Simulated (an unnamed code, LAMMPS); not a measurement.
## Glassy 45SiO2-29Al2O3-13K2O-13BaO (mol %) (131 atoms): a reference run and its variants

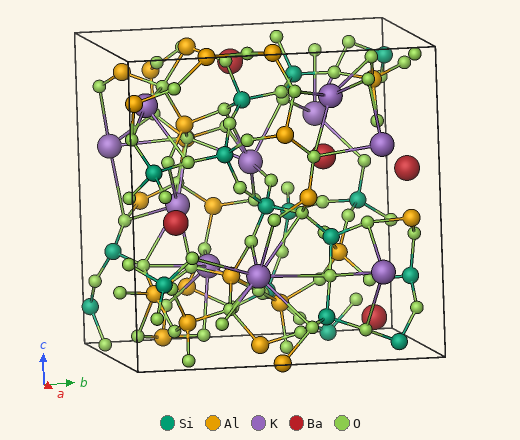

The cell (silicon teal, aluminium orange, potassium purple, barium red, oxygen green). Bonds to atoms that aren't drawn are left out. Some periodic images of atoms are drawn too.

Density of this cell: 3.10 g/cm³. The cell holds 131 atoms: 17 Si, 22 Al, 10 K, 5 Ba and 77 O. Cell: a = 12.185 Å, b = 12.185 Å, c = 12.185 Å, α = 90.0°, β = 90.0°, γ = 90.0°. 131 atoms (17 Si, 22 Al, 10 K, 5 Ba, 77 O) placed at random at 3.01 g/cm³, melted at 4000 K for 10 ps at fixed volume with the Morse and Coulomb pair potential with partial charges (Pedone, Malavasi, Menziani, Cormack and Segre, J. Phys. Chem. B 110, 11780 (2006)). Quenched from 4000 K to 300 K at 50 K/ps and fixed volume, held 10 ps at zero pressure.

Geometry: as in the input.

Reference run: Kohn-Sham DFT, PBE, PAW (set soft_2), plane waves (unnamed code), cutoff 420 eV, Γ point, fermi-dirac smearing of 0.025 eV.

* r.m.s. force component: 1.41 eV/Å
* pressure: 7.478 GPa
* gap (highest filled to lowest empty level): 2.45 eV
* SCF cycles: 10
* time: 25 s on 8 threads of Intel Xeon Platinum 8259CL at 2.50GHz (Skylake/Cascade Lake), shared host

Q: Estimate how much each variant changes the results, and its time and memory.
- support functions low
- functional LDA
- rPW86 exchange with PBE correlation+rVV10
- cutoff 350 eV
- support functions medium
- functional RPBE
- cutoff 200 eV
- functional r2SCAN (500 eV)

Each row is set against the plane-wave reference (Kohn-Sham DFT, PBE, PAW (set soft_2), plane waves; r.m.s. force component 1.41 eV/Å). Energies are set beside the reference only for runs with its functional, potentials and electron count. The program adds a Pulay correction for the finite basis to its stress, so pressure follows the cutoff otherwise than in a code without one. Times are for 8 threads of Intel Xeon Platinum 8259CL at 2.50GHz (Skylake/Cascade Lake), shared host. The reference's time includes grids, which some other runs skip.

| run | Δ force, r.m.s. (meV/Å) | share of r.m.s. force (%) | Δ energy (meV/atom) | Δ pressure (GPa) | Δ gap (eV) | cycles | time | host memory (GiB) |
| --- | --- | --- | --- | --- | --- | --- | --- | --- |
| reference | - | - | - | - | - | 10 | 25 s | 2.9 |
| support functions low | 1.01 | 0.0718 | -4.23 | 0.006 | -0.0013 | 14 | 2.2 min | 4.6 |
| functional LDA | 149 | 10.5 | - | -7.21 | -0.187 | 11 | 19 s | 2.7 |
| rPW86 exchange with PBE correlation+rVV10 | 50.3 | 3.57 | - | -0.524 | -0.351 | 11 | 35 s | 3.4 |
| cutoff 350 eV | 8.39 | 0.595 | 50.9 | -0.0507 | -0.0046 | 11 | 16 s | 2.3 |
| support functions medium | 0.833 | 0.0591 | -4.23 | 0.0038 | -0.001 | 17 | 2.6 min | 4.6 |
| functional RPBE | 58.5 | 4.15 | - | 3.32 | 0.169 | 10 | 20 s | 2.9 |
| cutoff 200 eV | 401 | 28.4 | 4043 | 4.18 | -0.214 | 12 | 8.6 s | 1.3 |
| functional r2SCAN (500 eV) | 126 | 8.96 | - | -4.12 | 0.433 | 11 | 44 s | 5.4 |

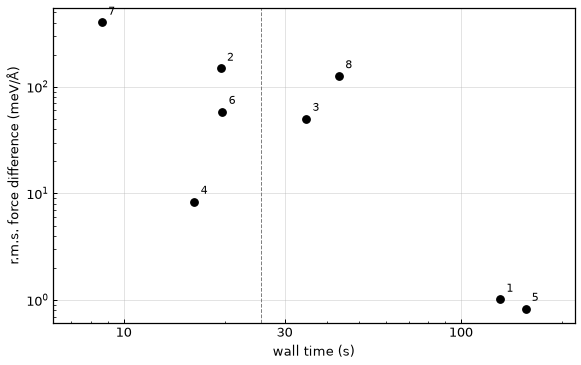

Force difference from the reference against wall time; the dashed line marks the reference's time. Points: 1 support functions low; 2 functional LDA; 3 rPW86 exchange with PBE correlation+rVV10; 4 cutoff 350 eV; 5 support functions medium; 6 functional RPBE; 7 cutoff 200 eV; 8 functional r2SCAN (500 eV).

Among the changes of functional, dispersion, potentials or spin set against this reference, functional LDA moves the forces most, by 149 meV/Å r.m.s. (11 %). Among numerical settings the force difference runs from 0.83 meV/Å (support functions medium) to 401 meV/Å (cutoff 200 eV). At 131 atoms the fastest of the runs at a preset level, support functions low, takes roughly 5.1 times the time of plane waves (whose run also made extra analyses, so the like-for-like ratio is larger), in 14 SCF cycles against 10. Differences between support functions and plane waves include what basis error the plane-wave run still has. 

[Hosts, paths, dates, database ids (printed as entryN), source tags and the programs' standing remarks are cut or masked in the printed files.]
